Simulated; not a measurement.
# Sr7N: what a guessed cell relaxes into, part 3 of 3

Where does this trial cell of Sr7N go when cell and atoms are let free?

DFT PBE, scalar-relativistic, plane waves, PAW. Earlier steps stand in the parts before.

## Step 6: Relaxation on the finer mesh

The end of the coarse run is made exact in the group found at a tolerance of 0.06 Å and reduced to its primitive cell.

Contents of input.yaml:

```yaml
crystal:
  lattice:
    - [-4.4780984446, 4.4780984446, 4.4780984446]
    - [4.4780984446, -4.4780984446, 4.4780984446]
    - [4.4780984446, 4.4780984446, -4.4780984446]
  atoms:
    - { symbol: Sr, position: [0.0, 0.5, 0.5] }
    - { symbol: Sr, position: [0.5, 0.5, 0.0] }
    - { symbol: Sr, position: [0.5, 0.0, 0.5] }
    - { symbol: Sr, position: [0.0, 0.0, 0.5] }
    - { symbol: Sr, position: [0.0, 0.5, 0.0] }
    - { symbol: Sr, position: [0.5, 0.0, 0.0] }
    - { symbol: Sr, position: [0.5, 0.5, 0.5] }
    - { symbol: "N", position: [0.0, 0.0, 0.0], spin: 0.8 }
basis:
  ecutwfc: 420
kpoints:
  mp_grid: { grid: [6, 6, 6] }
hamiltonian:
  xc: pbe
scf:
  occupations: { method: gaussian, width: 0.1 }
output:
  forces: true
  stress: true
  eigenvalues: true
  populations: true
  write_density: true
  write_potential: true
  elf: true
  volumetric_format: npy
magnetization:
  spin_polarized: true
relax:
  adjacent_minimum: "off"
  f_tol: 0.01
  max_steps: 80
  cell: { stress_tol: 0.05 }
```

Run with:

```bash
> dft run input.yaml --threads 1 --pin off --max-ram 2560MiB --backend cpu --events-out ev --progress --plain --runs-dir out
```

The program printed:

```text
Warning: RAYON_NUM_THREADS=1 ignored (pool sized by the plan → 1); use --threads N
Engine: dft, x86_64-unknown-linux-gnu
Pseudopotentials: kind: paw
Pseudopotential: Sr, paw, valence charge 10, recommended cutoff 420 eV (normal), Sr.paw
Pseudopotential: N, paw, valence charge 5, recommended cutoff 420 eV (normal), N.paw
Functional definition: PBE
  parameter kappa = 0.804
  parameter beta = 0.06672455060314922
  exchange = pbe_x(kappa = kappa, mu = beta*pi^2/3)
  correlation = pbe_c(beta = beta)
Crystal: 8 atoms, lattice volume = 359.204 Å³
Basis set: ecut = 420 eV, 6963 PW (Γ), exchange–correlation on 108×108×108 points (8 copies of the dense FFT grid, shifted against one another)
Bands: 46, of which v1, the nominal top of the filled ones, is band 38 counted from 1 (37 counted from 0)
Symmetry: 48 space group operations
Space group: Im-3m (ITA 229), of the structure as read, at distance tolerance 7.1e-5 Å
Magnetic group: BNS 229.140 (UNI 1642), of the structure as read, at distance tolerance 7.1e-5 Å
k-points: 16 of 216
Non-local potential: Sr, projectors of the file, l = 0: 3, l = 1: 2, l = 2: 2
Non-local potential: N, projectors of the file, l = 0: 2, l = 1: 2, l = 2: 1
PAW form: soft (Blöchl's): semilocal exchange-correlation on the pseudo side does not see the compensation charge
PAW one-centre angular grid: Sr, 110 points (default); XC on 64 Gauss nodes
PAW one-centre angular grid: N, 110 points (default); XC on 64 Gauss nodes
Initial density: superposition of atomic densities (chi_scale 0.1, normalization cell, long waves kept (reshape's long-wave potential 0.14 eV rms))
Starting moments: Σ|m| = 0.8 μB on 1 of 8 sites
Initial wavefunctions: pseudopotential atomic-orbital guess
Functional: x = pbe(κ = 0.804, μ = 0.2195149727645171), c = pbe(β = 0.06672455060314922)
SCF iter   1: F=—  HF=-25199.561993 eV  |F-HF|=—  |Δ(HF+E_count)|=         —  Δρ=5.91e-2 (↑5.91e-2 ↓3.98e-2)  dr2=1.08e2  dr2_m=3.25e-1  M=0.092 μB ∫|m|=0.122 μB  β_m=0.30  ethr=3.10e-3  ⟨swp⟩=13.0  Hψ=8314  notcnv=0
preconditioner: auto → Kerker (q_TF=auto, 2.101 Å⁻¹)  [metal: Δε(μ)=0.013 eV  Ē_g=2.564 eV  σ=0.100 eV  W_gap=0.07  n_scr=54 (ndim 8)  ℏωp=8.5 eV  f_vac=0.000  D(μ)=16.56/eV (n_scr^D=140)]
spin=Collinear: Kerker preconditioning applied to the charge; magnetization (m = ρ↑ − ρ↓) channel mixes plain (no charge-response kernel on spin).
SCF iter   2: F=—  HF=-25190.049511 eV  |F-HF|=—  |Δ(HF+E_count)|=    9.51e0  Δρ=2.40e-2 (↑1.95e-2 ↓2.40e-2)  dr2=1.08e1  dr2_m=2.36e-2  M=0.143 μB ∫|m|=0.483 μB  β_m=0.30  ethr=3.10e-3  ⟨swp⟩=6.1  Hψ=5193  notcnv=0  defer=15
SCF iter   3: F=—  HF=-25189.339793 eV  |F-HF|=—  |Δ(HF+E_count)|=   7.10e-1  Δρ=1.28e-2 (↑6.82e-3 ↓1.28e-2)  dr2=4.91e0  dr2_m=4.32e-2  M=0.860 μB ∫|m|=1.020 μB  β_m=1.00  ethr=3.10e-3  ⟨swp⟩=4.4  Hψ=2616  notcnv=1  defer=46
SCF iter   4: F=—  HF=-25189.440516 eV  |F-HF|=—  |Δ(HF+E_count)|=   1.01e-1  Δρ=1.75e-2 (↑1.22e-2 ↓1.75e-2)  dr2=5.53e0  dr2_m=3.23e-2  M=0.228 μB ∫|m|=0.771 μB  β_m=0.30  ethr=3.10e-3  ⟨swp⟩=4.1  Hψ=2695  notcnv=0  defer=36
SCF iter   5: F=—  HF=-25189.015592 eV  |F-HF|=—  |Δ(HF+E_count)|=   4.25e-1  Δρ=6.85e-3 (↑4.23e-3 ↓6.85e-3)  dr2=9.83e-1  dr2_m=7.91e-3  M=0.282 μB ∫|m|=0.824 μB  β_m=0.30  ethr=3.10e-3  ⟨swp⟩=2.4  Hψ=1994  notcnv=0  defer=42
SCF iter   6: F=—  HF=-25188.970108 eV  |F-HF|=—  |Δ(HF+E_count)|=   4.55e-2  Δρ=1.14e-3 (↑1.14e-3 ↓8.92e-4)  dr2=3.18e-2  dr2_m=3.00e-4  M=0.366 μB ∫|m|=0.927 μB  β_m=1.00  ethr=1.31e-3  ⟨swp⟩=2.9  Hψ=1921  notcnv=0  defer=59
SCF iter   7: F=—  HF=-25188.976874 eV  |F-HF|=—  |Δ(HF+E_count)|=   6.77e-3  Δρ=1.04e-3 (↑8.10e-4 ↓1.04e-3)  dr2=3.15e-2  dr2_m=8.53e-5  M=0.343 μB ∫|m|=0.986 μB  β_m=1.00  ethr=4.24e-5  ⟨swp⟩=2.7  Hψ=1891  notcnv=0  defer=65
SCF iter   8: F=—  HF=-25188.975955 eV  |F-HF|=—  |Δ(HF+E_count)|=   9.19e-4  Δρ=3.55e-4 (↑3.55e-4 ↓2.85e-4)  dr2=1.46e-3  dr2_m=1.61e-5  M=0.323 μB ∫|m|=1.007 μB  β_m=0.30  ethr=4.20e-5  ⟨swp⟩=2.0  Hψ=1556  notcnv=0  defer=65
SCF iter   9: F=—  HF=-25188.977916 eV  |F-HF|=—  |Δ(HF+E_count)|=   1.96e-3  Δρ=1.03e-3 (↑8.31e-4 ↓1.03e-3)  dr2=2.45e-2  dr2_m=5.65e-5  M=0.309 μB ∫|m|=0.995 μB  β_m=0.30  ethr=1.94e-6  ⟨swp⟩=3.0  Hψ=1851  notcnv=0  defer=65
SCF iter  10: F=—  HF=-25188.976455 eV  |F-HF|=—  |Δ(HF+E_count)|=   1.46e-3  Δρ=1.03e-4 (↑5.26e-5 ↓1.03e-4)  dr2=6.50e-5  dr2_m=1.39e-5  M=0.322 μB ∫|m|=1.011 μB  β_m=1.00  ethr=1.94e-6  ⟨swp⟩=3.3  Hψ=1926  notcnv=0  defer=63
SCF iter  11: F=—  HF=-25188.976418 eV  |F-HF|=—  |Δ(HF+E_count)|=   3.70e-5  Δρ=1.02e-4 (↑6.01e-5 ↓1.02e-4)  dr2=3.54e-5  dr2_m=1.85e-5  M=0.323 μB ∫|m|=1.026 μB  β_m=1.00  ethr=8.66e-8  ⟨swp⟩=3.0  Hψ=1936  notcnv=0  defer=65
SCF iter  12: F=—  HF=-25188.976469 eV  |F-HF|=—  |Δ(HF+E_count)|=   5.06e-5  Δρ=1.04e-4 (↑1.04e-4 ↓3.28e-5)  dr2=4.82e-5  dr2_m=1.35e-5  M=0.324 μB ∫|m|=1.036 μB  β_m=1.00  ethr=4.72e-8  ⟨swp⟩=3.5  Hψ=2766  notcnv=0  defer=65
SCF iter  13: F=—  HF=-25188.976503 eV  |F-HF|=—  |Δ(HF+E_count)|=   3.38e-5  Δρ=9.52e-5 (↑5.37e-5 ↓9.52e-5)  dr2=2.76e-5  dr2_m=1.79e-5  M=0.326 μB ∫|m|=1.046 μB  β_m=1.00  ethr=4.72e-8  ⟨swp⟩=2.5  Hψ=1782  notcnv=0  defer=65
SCF iter  14: F=—  HF=-25188.976530 eV  |F-HF|=—  |Δ(HF+E_count)|=   2.71e-5  Δρ=8.35e-5 (↑4.34e-5 ↓8.35e-5)  dr2=1.75e-5  dr2_m=1.31e-5  M=0.328 μB ∫|m|=1.054 μB  β_m=1.00  ethr=3.69e-8  ⟨swp⟩=3.0  Hψ=1805  notcnv=0  defer=65
SCF iter  15: F=—  HF=-25188.976553 eV  |F-HF|=—  |Δ(HF+E_count)|=   2.35e-5  Δρ=5.43e-5 (↑5.40e-5 ↓5.43e-5)  dr2=1.94e-7  dr2_m=9.57e-6  M=0.329 μB ∫|m|=1.061 μB  β_m=0.30  ethr=2.34e-8  ⟨swp⟩=2.9  Hψ=1834  notcnv=0  defer=65
Mixer restart at iter 15: flushing history
spin-set hold released at iteration 15 (site moments' squared step at or under half its running peak, from the soft ceiling on): the magnetisation degrees of freedom join the quasi-Newton model from the next iteration; the mixer history was flushed
SCF iter  16: F=—  HF=-25188.976573 eV  |F-HF|=—  |Δ(HF+E_count)|=   1.96e-5  Δρ=6.42e-5 (↑5.57e-5 ↓6.42e-5)  dr2=1.32e-6  dr2_m=1.18e-5  M=0.329 μB ∫|m|=1.064 μB  β_m=0.65  ethr=2.59e-10  ⟨swp⟩=4.0  Hψ=2184  notcnv=0  defer=65
SCF iter  17: F=—  HF=-25188.976613 eV  |F-HF|=—  |Δ(HF+E_count)|=   3.97e-5  Δρ=9.22e-5 (↑9.22e-5 ↓3.20e-5)  dr2=1.97e-5  dr2_m=1.26e-5  M=0.330 μB ∫|m|=1.073 μB  β_m=0.52  ethr=2.59e-10  ⟨swp⟩=5.0  Hψ=3139  notcnv=0  defer=65
SCF iter  18: F=—  HF=-25188.976635 eV  |F-HF|=—  |Δ(HF+E_count)|=   2.24e-5  Δρ=1.08e-4 (↑2.78e-5 ↓1.08e-4)  dr2=6.57e-5  dr2_m=1.51e-5  M=0.333 μB ∫|m|=1.083 μB  β_m=0.13  ethr=2.59e-10  ⟨swp⟩=4.8  Hψ=3099  notcnv=0  defer=65  recentre
SCF iter  19: F=—  HF=-25188.976631 eV  |F-HF|=—  |Δ(HF+E_count)|=   3.77e-6  Δρ=6.34e-5 (↑6.34e-5 ↓5.29e-5)  dr2=1.43e-6  dr2_m=1.11e-5  M=0.332 μB ∫|m|=1.082 μB  β_m=0.16  ethr=2.59e-10  ⟨swp⟩=4.6  Hψ=2263  notcnv=0  defer=65
SCF iter  20: F=—  HF=-25188.976663 eV  |F-HF|=—  |Δ(HF+E_count)|=   3.11e-5  Δρ=4.37e-5 (↑4.37e-5 ↓4.18e-5)  dr2=2.70e-6  dr2_m=5.91e-6  M=0.335 μB ∫|m|=1.099 μB  β_m=0.39  ethr=2.59e-10  ⟨swp⟩=5.5  Hψ=3432  notcnv=0  defer=65
SCF iter  21: F=—  HF=-25188.976698 eV  |F-HF|=—  |Δ(HF+E_count)|=   3.50e-5  Δρ=1.44e-5 (↑7.10e-6 ↓1.44e-5)  dr2=7.35e-6  dr2_m=7.65e-8  M=0.341 μB ∫|m|=1.139 μB  β_m=0.50  ethr=2.59e-10  ⟨swp⟩=7.0  Hψ=5419  notcnv=0  defer=65
SCF iter  22: F=—  HF=-25188.976697 eV  |F-HF|=—  |Δ(HF+E_count)|=   3.14e-7  Δρ=6.10e-6 (↑5.91e-6 ↓6.10e-6)  dr2=2.12e-6  dr2_m=2.66e-8  M=0.341 μB ∫|m|=1.143 μB  β_m=0.65  ethr=2.59e-10  ⟨swp⟩=4.7  Hψ=3037  notcnv=0  defer=65
SCF iter  23: F=—  HF=-25188.976697 eV  |F-HF|=—  |Δ(HF+E_count)|=   9.38e-8  Δρ=9.33e-7 (↑9.33e-7 ↓8.52e-7)  dr2=8.90e-9  dr2_m=1.36e-9  M=0.341 μB ∫|m|=1.142 μB  β_m=0.83  ethr=1.33e-10  ⟨swp⟩=20.3  Hψ=14085  notcnv=0
iter 24 did not close the SCF: its close was put off until two iterations running show no level that it waits for move by more than its bar (scf_convergence_deferred on its scf_iter line)
SCF iter  24: F=-25188.976697 eV  HF=-25188.976697 eV  |F-HF|=1.22e-9  |Δ(HF+E_count)|=   6.54e-9  Δρ=4.07e-7 (↑3.03e-7 ↓4.07e-7)  dr2=3.71e-9  dr2_m=3.98e-11  M=0.341 μB ∫|m|=1.142 μB  β_m=0.91  ethr=1.19e-11  ⟨swp⟩=9.2  Hψ=8177  notcnv=0
SCF iter  25: F=-25188.976697 eV  HF=-25188.976697 eV  |F-HF|=1.31e-10  |Δ(HF+E_count)|=   1.15e-9  Δρ=1.14e-7 (↑6.51e-8 ↓1.14e-7)  dr2=2.77e-10  dr2_m=4.12e-12  M=0.341 μB ∫|m|=1.142 μB  ethr=4.94e-12  ⟨swp⟩=6.9  Hψ=8309  notcnv=0
SCF 1 converged in 25 iterations: F = -25188.976697 eV  dr2 = 2.77e-10
relax step   1: F+E_penalty+E_count = -25188.97669717 eV  Δ(F+E_penalty+E_count) = +0.000e0 eV  max|allowed force component| = 1.158e-29 eV/Å  Δτ_max = 0.0000 Å  P = +0.173 GPa  Ω = 359.204 Å³  (25 SCF iters, dr2 threshold 1.00e-7 eV, accepted)
[... 20 lines left out ...]
relax step   2: F+E_penalty+E_count = -25188.97825136 eV  Δ(F+E_penalty+E_count) = -1.554e-3 eV  max|allowed force component| = 1.586e-29 eV/Å  Δτ_max = 0.0000 Å  P = +0.103 GPa  Ω = 361.453 Å³  energy of the carried Pulay correction = -3.784e-4 eV  (10 SCF iters, dr2 threshold 7.48e-8 eV, accepted)
[... 15 lines left out ...]
relax step   3: F+E_penalty+E_count = -25188.97878760 eV  Δ(F+E_penalty+E_count) = -5.362e-4 eV  max|allowed force component| = 1.468e-29 eV/Å  Δτ_max = 0.0000 Å  P = +0.003 GPa  Ω = 364.800 Å³  energy of the carried Pulay correction = -9.370e-4 eV  (9 SCF iters, dr2 threshold 2.64e-8 eV, accepted)
[... 15 lines left out ...]
relax step   4: F+E_penalty+E_count = -25188.97981533 eV  Δ(F+E_penalty+E_count) = -1.028e-3 eV  max|allowed force component| = 1.231e-29 eV/Å  Δτ_max = 0.0000 Å  P = +0.007 GPa  Ω = 364.800 Å³  stress off target by 6.98e-3 GPa  SCF on the basis re-selected at this cell (its energy is not comparable with the rows above)  (10 SCF iters)
basis re-selected at this cell: Δ(F+E_penalty+E_count) = -1.028e-3 eV, ΔP = +0.004 GPa vs the last step (what re-selecting the basis moved, of the pressure what is left beyond the Pulay correction that the steps carried, after the strain that the cell walked since its last selection, with what the two solves' SCF thresholds leave and, on support functions, any second-order correction that the steps lacked; it is no measure of the basis error at this ecutwfc). This SCF's stress stands 6.98e-3 GPa from its target on what of the cell is left free (relax.cell.stress_tol is 5.00e-2 GPa) and its largest allowed force component is 1.23e-29 eV/Å (relax.f_tol is 1.00e-2 eV/Å): within both
SCF converged after 10 iterations
Magnetization: 0.3771 μB (37.6886 up, 37.3114 down)
Absolute magnetization: 1.3215 μB (∫|ρ↑−ρ↓|, with the PAW one-centre terms)
Spin contamination: 0.1988 ħ² per cell (⟨S²⟩ above its minimum at these occupations)
Per-site moments (μB) at R_I (Å): [(-0.014006211550450579, 1.6080010124134383), (-0.014006211550450674, 1.6080010124134383), (-0.014006211550450474, 1.6080010124134383), (-0.021014832837043165, 1.6080010124134383), (-0.02101483283704309, 1.6080010124134383), (-0.021014832837042818, 1.6080010124134383), (-0.02101483283704316, 1.6080010124134383), (0.7428394120884699, 1.6080010124134383)]
Free energy (F): -25188.979815 eV
Harris-Foulkes:  -25188.979815 eV  (|F-HF|=0.00e0)
Internal energy: -25188.951502 eV  (E = F + TS)
E sigma→0 (E₀):  -25188.965658 eV
Entropy (-TS):   -0.028314 eV (-3.539 meV/atom)
Fermi energy:    5.418376 eV
--- Per-component energies (eV) ---
  E_band       = -918.835982
  E_kinetic    = 1814.269208
  E_local      = -5443.690227  (includes V_loc(G=0)·N_el)
  E_nonlocal   = 1466.634135
  E_hartree    = 1368.091764
  E_xc         = -1258.247678
  E_vxc        = -1190.432726  (∫ρ·V_xc dr)
  E_paw        = -18988.523476  (= ΣΔE_a)
  E_vpaw       = -301.799976  (= ΣTr[D̂ρ^β])
  E_aug_tail   = 0.000070  (compensation charges beyond the density's cutoff)
  E_ewald      = -4147.485298
  E_smearing   = -0.028314  (= −TS)
  E_closure    = -0.000000  (closes the sum)
  Σ components = -25188.979815   (vs F -25188.979815, Δ=0.00e0)
--- Forces (eV/Å), atoms counted from 1 ---
  atom   1  Sr     0.00000000    -0.00000000    -0.00000000
  atom   2  Sr     0.00000000    -0.00000000     0.00000000
  atom   3  Sr     0.00000000    -0.00000000    -0.00000000
  atom   4  Sr     0.00000000    -0.00000000     0.00000000
  atom   5  Sr     0.00000000    -0.00000000    -0.00000000
  atom   6  Sr     0.00000000    -0.00000000     0.00000000
  atom   7  Sr     0.00000000     0.00000000     0.00000000
  atom   8  N     -0.00000000    -0.00000000     0.00000000
  max |Σ_I F_I| component: 7.64e-29 eV/Å
--- Stress (GPa, compression-positive) ---
        0.006981       0.000000       0.000000
       -0.000000       0.006981       0.000000
        0.000000      -0.000000       0.006981
  P = ⅓ Tr σ = 0.0070 GPa (0.070 kbar)
--- Band table (eV; the first three rows and the last of 32) ---
  k-point 0 ↑: bands = ["-31.0421", "-31.0299", "-31.0299", "-31.0299", "-30.9465", "-30.9465", "-30.9421", "-13.2057", "-13.2057", "-13.2057", "-13.1907", "-13.1907", "-13.1907", "-13.0451", "-13.0451", "-13.0451", "-12.9996", "-12.9996", "-12.9762", "-12.9120", "-12.9120", "-12.9120", "-12.8375", "-12.8375", "-12.8375", "-12.8196", "-12.8196", "-12.8196", "-6.3564", "1.9324", "4.4182", "4.4182", "4.4182", "4.4221", "4.4221", "4.5768", "4.5768", "4.5768", "5.6685", "5.6685", "5.9857", "5.9857", "5.9857", "5.9933", "6.5884", "6.5884"]
[... 3 lines left out ...]
--- Relaxed structure (3 steps of the walk, 3 accepted, 1 SCFs on fresh bases) ---
  F+E_penalty+E_count = -25188.97981533 eV   max|allowed force component| = 1.231e-29 eV/Å   (the final SCF, on the basis selected at the relaxed cell)
  cell:  # Å, volume = 364.8003 Å³
    - [-4.501235478177403, 4.501235478177403, 4.501235478177403]
    - [4.501235478177403, -4.501235478177403, 4.501235478177403]
    - [4.501235478177403, 4.501235478177403, -4.501235478177403]
  atoms:
    - { symbol: Sr, position: [-4.230277739732874e-36, 0.5, 0.5] }
    - { symbol: Sr, position: [0.5, 0.5, -4.782131068294602e-36] }
    - { symbol: Sr, position: [0.5, -1.642974968291687e-35, 0.5] }
    - { symbol: Sr, position: [0.0, 0.0, 0.5] }
    - { symbol: Sr, position: [0.0, 0.5, 0.0] }
    - { symbol: Sr, position: [0.5, 0.0, 0.0] }
    - { symbol: Sr, position: [0.5, 0.5, 0.5] }
    - { symbol: N, position: [5.2499710092120815e-37, 3.5279805186839367e-36, 3.590980170654946e-36] }
--- Löwdin populations: 8 sites ---
  site symbol       q [e]    m [muB]
     0     Sr      9.3705    -0.0341
     1     Sr      9.3705    -0.0341
     2     Sr      9.3705    -0.0341
     3     Sr      9.3550    -0.0107
     4     Sr      9.3550    -0.0107
     5     Sr      9.3550    -0.0107
     6     Sr      9.3550    -0.0107
     7      N      6.1701     0.7789
  spilling = 0.043977 (of n_electrons = 75.000000)
```

Run time: 58 s. Hardware: 1 thread of AMD EPYC 9R45 (Zen 5), shared host; peak memory 0.86 GiB.

Step by step:

```csv
step,energy from step 1 (eV/cell),largest force component (eV/Å),pressure (GPa),volume (Å³)
1,0.0000,0.0000,0.17,359.20
2,-0.0016,0.0000,0.10,361.45
3,-0.0021,0.0000,0.00,364.80
4,-0.0031,0.0000,0.01,364.80
```

Step 1 is the start. Step 4 repeats the geometry before it on a plane-wave basis chosen anew for that cell, so its energy need not be comparable with the rows above.

Lengths and angles in the start's conventional setting:

|  | before | after | change |
| --- | --- | --- | --- |
| a (Å) | 8.956 | 9.002 | +0.5 % |
| b (Å) | 8.956 | 9.002 | +0.5 % |
| c (Å) | 8.956 | 9.002 | +0.5 % |
| volume (Å³/atom) | 44.90 | 45.60 | +1.6 % |
| shortest distance (Å) | 3.878 | 3.898 | +0.5 % |
| space group (0.01 Å) | Im-3m | Im-3m | same |

Forces and stress were held to the start's 48 operations: a distortion of lower symmetry was not tested.

Site by site:

```
atom  moment in the atom's sphere (μB)  Löwdin electrons
 Sr1                             -0.01              9.37
 Sr2                             -0.01              9.37
 Sr3                             -0.01              9.37
 Sr4                             -0.02              9.36
 Sr5                             -0.02              9.36
 Sr6                             -0.02              9.36
 Sr7                             -0.02              9.36
  N8                              0.74              6.17
```

The Löwdin counts miss 3.30 of the 75 electrons, which the atomic orbitals do not span, so they are no charges.

Axes a, b and c in the maps are those of this run's conventional cell (a, b, c = 9.002, 9.002, 9.002 Å).

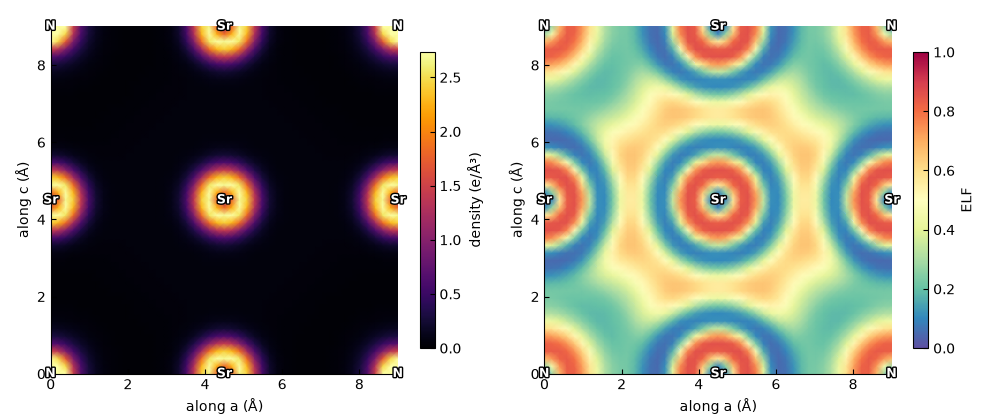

Density (left) and ELF (right) in a lattice plane of the grid's cell (edges 9.00 and 9.00 Å, at 0.000 of the third edge), which holds Sr and N. Only atoms in the plane are labelled; the density scale stops at 2.73 e/Å³. Both are smooth fields of the valence electrons: close to the nuclei they are not physical.

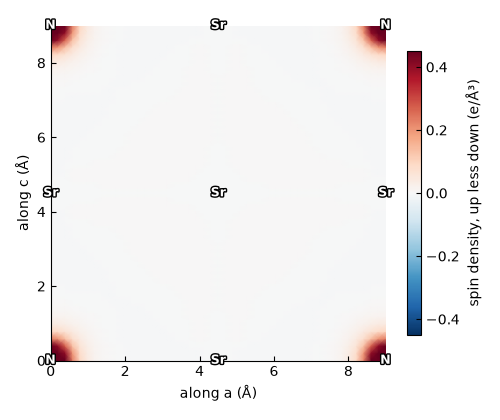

Spin density in a lattice plane of the grid's cell (edges 9.00 and 9.00 Å, at 0.000 of the third edge), which holds Sr and N.

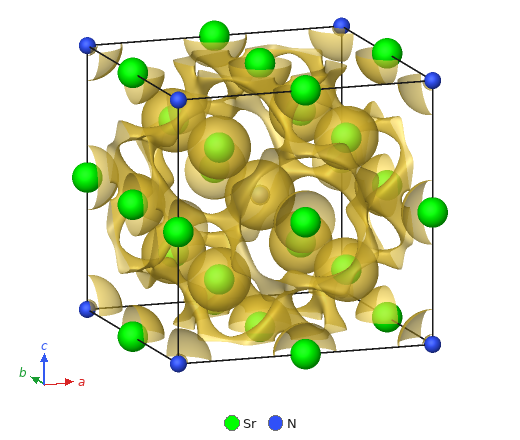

Surface of ELF = 0.59, drawn in one cell.

The highest ELF values outside the cores: 0.84 in the shell around N, 0.7 Å from N; 0.65 between the atoms, 2.5 Å from Sr.

## Step 7: What came out

The summary covers parts 1 to 3. Changes of volume or cell count from the first structure of part 1.

```
                                                              quantity                                                                      value
                                symmetry at the end (tolerance 0.05 Å)                                                space group Im-3m (No. 229)
                                                     conventional cell  a = 9.002 Å, b = 9.002 Å, c = 9.002 Å, α = 90.00°, β = 90.00°, γ = 90.00°
                                                                volume                                                              45.60 Å³/atom
energy over the elements (uncorrected; H, N, O, F and Cl as molecules)                                                              +0.57 eV/atom
                                                       gap on the mesh                                                               none (metal)
                                                          total moment                                                               0.38 μB/cell
```

The space group Im-3m (No. 229) is kept, and the volume per atom grows by 59.8 % from the first guess. With a positive formation energy it can't be a ground state. No finished test with a distortion of lower symmetry is shown, so the end may be a saddle point. Other magnetic orders were not searched.
